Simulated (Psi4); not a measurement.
# wB97X/aug-cc-pVDZ run of C3H4 (cyclopropene)

Aim: the vertical electron affinity of C3H4 (cyclopropene) at wB97X/aug-cc-pVDZ, from 2 runs. 

The calculation is run with Psi4 1.11.

**Measured values to compare with.**

NIST CCCBDB quotes, for the gas: dipole moment 0.45 D.

How close the calculation comes is told below.

## 1. Starting point

The species is C3H4 (7 atoms), meant as a singlet with charge 0. As SMILES, `C1=CC1`. The shape is that of a PBE0-D4/def2-TZVP optimisation.

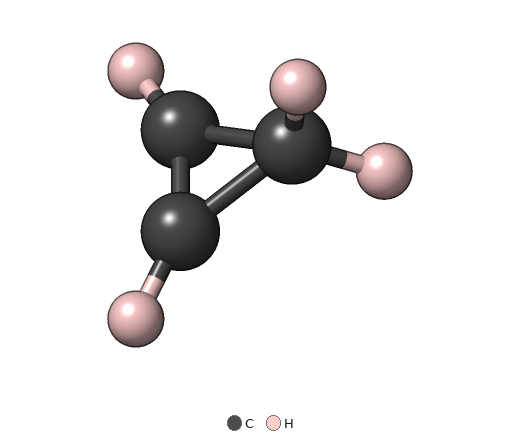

Viewed from a chosen angle; carbon dark grey, hydrogen pink.

## 2. A single-point energy at wB97X/aug-cc-pVDZ

c3h4.xyz

```xyz
7
C3H4
C     -0.752090    -0.248530    -0.376670
C      0.214970     0.558440    -0.641260
C      0.341100    -0.196810     0.646440
H     -1.695090    -0.691520    -0.647080
H      0.670660     1.282600    -1.294370
H      0.170440     0.318020     1.592540
H      1.050010    -1.022200     0.720390
```

c3h4.py

```python
import psi4

psi4.set_memory(1600000000)
psi4.set_num_threads(1)
psi4.core.set_output_file('psi4.out', False)

with open('c3h4.xyz') as f:
    atoms = ''.join(f.readlines()[2:])
mol = psi4.geometry('0 1\n' + atoms + 'symmetry c1\nno_reorient\nno_com')

psi4.set_options({
    'puream': True,
    'e_convergence': 1e-09,
    'd_convergence': 1e-08,
    'scf_type': 'pk',
    'dft_radial_points': 99,
    'dft_spherical_points': 590,
})

e_tot, wfn = psi4.energy('wb97x/aug-cc-pVDZ', return_wfn=True)
psi4.oeprop(wfn, 'WIBERG_LOWDIN_INDICES', 'MULLIKEN_CHARGES', 'QUADRUPOLE')
print(f'total energy {e_tot:.8f} hartree = {e_tot * 27.211386:.5f} eV')
for k, v in sorted(psi4.core.scalar_variables().items()):
    print(f'{k:45s} {v:18.10f}')
```

Command:

```bash
$ python c3h4.py
```

psi4.out (excerpt; [...] marks lines left out):

```text
[...]
  Running in c1 symmetry.
[...]
  Nuclear repulsion =   64.112493711741237
[...]
  Multiplicity = 1
[...]
  Nalpha       = 11
  Nbeta        = 11
[...]
    Number of basis functions: 105
[...]
   @RKS iter   1:  -116.43964213454041   -4.16122e-01   5.05306e-03 ADIIS/DIIS
[...]
   @RKS iter  10:  -116.59768784603750   -3.33955e-12   4.77198e-09 DIIS
[...]
    Orbital Energies [Eh]
    ---------------------
    Doubly Occupied:
       1A    -10.286838     2A    -10.285599     3A    -10.280420
       4A     -1.008649     5A     -0.724701     6A     -0.685141
       7A     -0.617392     8A     -0.548850     9A     -0.454225
      10A     -0.399384    11A     -0.352934
[...]
  @RKS Final Energy:  -116.59768784603750
   => Energetics <=
    Nuclear Repulsion Energy =             64.1124937117412372
    One-Electron Energy =                -282.1058277704776174
    Two-Electron Energy =                 113.5399260369213152
    DFT Exchange-Correlation Energy =     -12.1442798242224477
    Empirical Dispersion Energy =           0.0000000000000000
    VV10 Nonlocal Energy =                  0.0000000000000000
    Total Energy =                       -116.5976878460375019
[...]
 Multipole Moments:
 ------------------------------------------------------------------------------------
     Multipole            Electronic (a.u.)      Nuclear  (a.u.)        Total (a.u.)
 ------------------------------------------------------------------------------------
 L = 1.  Multiply by 2.5417464519 to convert [e a0] to [Debye]
 Dipole X            :          1.7648552           -1.8521206           -0.0872654
 Dipole Y            :         -1.0182886            1.0686401            0.0503515
 Dipole Z            :          3.3447141           -3.5100907           -0.1653766
 Magnitude           :                                                    0.1936490
 L = 2.  Multiply by 1.3450342976 to convert [e a0^2] to [Debye ang]
 Quadrupole XX       :        -44.7338424           31.5106826          -13.2231599
 Quadrupole XY       :         -7.8828015            8.7571707            0.8743692
[...]
  Mulliken Charges: (a.u.)
   Center  Symbol    Alpha    Beta     Spin     Total
       1     C     2.77862  2.77862  0.00000  0.44276
       2     C     2.77862  2.77862  0.00000  0.44276
       3     C     2.55915  2.55915  0.00000  0.88170
       4     H     0.71046  0.71046  0.00000 -0.42092
       5     H     0.71046  0.71046  0.00000 -0.42091
       6     H     0.73135  0.73135  0.00000 -0.46270
       7     H     0.73135  0.73135  0.00000 -0.46269
   Total alpha = 11.00000, Total beta = 11.00000, Total charge = -0.00000
  Wiberg Bond Indices using Orthogonal Lowdin Orbitals:
[...]
```

On the terminal:

```text
total energy -116.59768785 hartree = -3172.78469 eV
CURRENT ENERGY                                   -116.5976878460
CURRENT REFERENCE ENERGY                         -116.5976878460
DD SOLVATION ENERGY                                 0.0000000000
DFT FUNCTIONAL TOTAL ENERGY                      -116.5976878460
DFT TOTAL ENERGY                                 -116.5976878460
DFT VV10 ENERGY                                     0.0000000000
DFT XC ENERGY                                     -12.1442798242
GRID ELECTRONS ALPHA                               11.0000005426
GRID ELECTRONS BETA                                11.0000005426
GRID ELECTRONS TOTAL                               22.0000010853
NUCLEAR REPULSION ENERGY                           64.1124937117
ONE-ELECTRON ENERGY                              -282.1058277705
PCM POLARIZATION ENERGY                             0.0000000000
PE ENERGY                                           0.0000000000
SCF ITERATION ENERGY                             -116.5976878460
SCF ITERATIONS                                     10.0000000000
SCF TOTAL ENERGY                                 -116.5976878460
TWO-ELECTRON ENERGY                               113.5399260369
XC GRID RADIAL POINTS                              99.0000000000
XC GRID SPHERICAL POINTS                          590.0000000000
XC GRID TOTAL POINTS                           393069.0000000000
```

Run time: 20 s. Hardware: 1 thread of Intel Xeon 6975P-C (Granite Rapids), shared host; peak memory 0.8 GiB.

## 3. The doublet anion, same level

input.inp

```
memory 1600 MB

molecule {
  -1 2
  C     -1.42124412    -0.46965363    -0.71180314
  C      0.40623443     1.05529866    -1.21180577
  C      0.64458558    -0.37191700     1.22159456
  H     -3.20325586    -1.30678341    -1.22280398
  H      1.26736372     2.42376273    -2.44600480
  H      0.32208492     0.60097070     3.00946444
  H      1.98423133    -1.93167804     1.36133980
  units bohr
  symmetry c1
}

set globals {
  basis aug-cc-pVDZ
  reference uks
  puream true
  e_convergence 1e-09
  d_convergence 1e-08
  scf_type pk
  dft_radial_points 99
  dft_spherical_points 590
  maxiter 100
}

energy_value, wavefunction = energy('wb97x', return_wfn=True)
oeprop(wavefunction, 'MAYER_INDICES', 'MULLIKEN_CHARGES', 'WIBERG_LOWDIN_INDICES')
```

Command:

```bash
$ psi4 -i input.inp -o input.out -n 1
```

input.out (excerpt; [...] marks lines left out):

```text
[...]
  Running in c1 symmetry.
[...]
  Nuclear repulsion =   64.112493733963035
[...]
  Multiplicity = 2
[...]
  Nalpha       = 12
  Nbeta        = 11
[...]
    Number of basis functions: 105
[...]
   @UKS iter   1:  -116.12266819397442   -9.91479e-02   7.65128e-03 ADIIS/DIIS
[...]
   @UKS iter  15:  -116.55598464475604    2.57216e-12   6.81840e-09 DIIS
[...]
   @S^2 Observed:                7.503014937E-01
[...]
  @UKS Final Energy:  -116.55598464475604
   => Energetics <=
    Nuclear Repulsion Energy =             64.1124937339630350
    One-Electron Energy =                -284.5490181459178416
    Two-Electron Energy =                 116.0321621966527204
    DFT Exchange-Correlation Energy =     -12.1516224294539636
    Empirical Dispersion Energy =           0.0000000000000000
    VV10 Nonlocal Energy =                  0.0000000000000000
    Total Energy =                       -116.5559846447560375
[...]
 Multipole Moments:
 ------------------------------------------------------------------------------------
     Multipole            Electronic (a.u.)      Nuclear  (a.u.)        Total (a.u.)
 ------------------------------------------------------------------------------------
 L = 1.  Multiply by 2.5417464519 to convert [e a0] to [Debye]
 Dipole X            :          0.9176794            0.3856001            1.3032795
 Dipole Y            :         -0.5289555           -0.2224843           -0.7514397
 Dipole Z            :          1.7383194            0.7307669            2.4690863
 Magnitude           :                                                    2.8912949
[...]
  Mulliken Charges: (a.u.)
   Center  Symbol    Alpha    Beta     Spin     Total
       1     C     1.37295  2.74695 -1.37400  1.88010
       2     C     1.37283  2.74696 -1.37413  1.88021
       3     C     2.32001  2.53184 -0.21183  1.14815
       4     H     2.72800  0.73966  1.98834 -2.46766
       5     H     2.72760  0.73966  1.98794 -2.46725
       6     H     0.73931  0.74747 -0.00816 -0.48678
       7     H     0.73930  0.74746 -0.00816 -0.48677
   Total alpha = 12.00000, Total beta = 11.00000, Total charge = -1.00000
  Mayer Bond Indices:
[...]
```

Run time: 34 s. Hardware: 1 thread of Intel Xeon 6975P-C (Granite Rapids), shared host; peak memory 0.79 GiB.

## 4. What came out

At wB97X/aug-cc-pVDZ:

| quantity | value |
| --- | --- |
| singlet C3H4: total energy | -116.59769 Eh |
| singlet C3H4: dipole moment | 0.49 D |
| singlet C3H4: HOMO energy | -9.60 eV |
| singlet C3H4: LUMO energy | 1.30 eV |
| singlet C3H4: HOMO–LUMO gap | 10.91 eV |
| doublet anion: total energy | -116.55598 Eh |
| doublet anion: HOMO energy (highest over α and β) | 1.09 eV |
| doublet anion: LUMO energy (lowest over α and β) | 2.99 eV |
| doublet anion: ⟨S²⟩ | 0.750 |
| vertical electron affinity (to the doublet anion) | -1.135 eV |

What this shows: The anion lies 1.13 eV (109 kJ/mol) above the neutral: the electron isn't bound at this level, and such a value depends on the basis. At wB97X/aug-cc-pVDZ: Experiment gives 0.45 D for the dipole moment (NIST CCCBDB), so the computed value is 0.04 D (9 %) too high. The HOMO (doublet anion) lies at positive energy, 1.09 eV; only total energies tell whether the electron is bound.
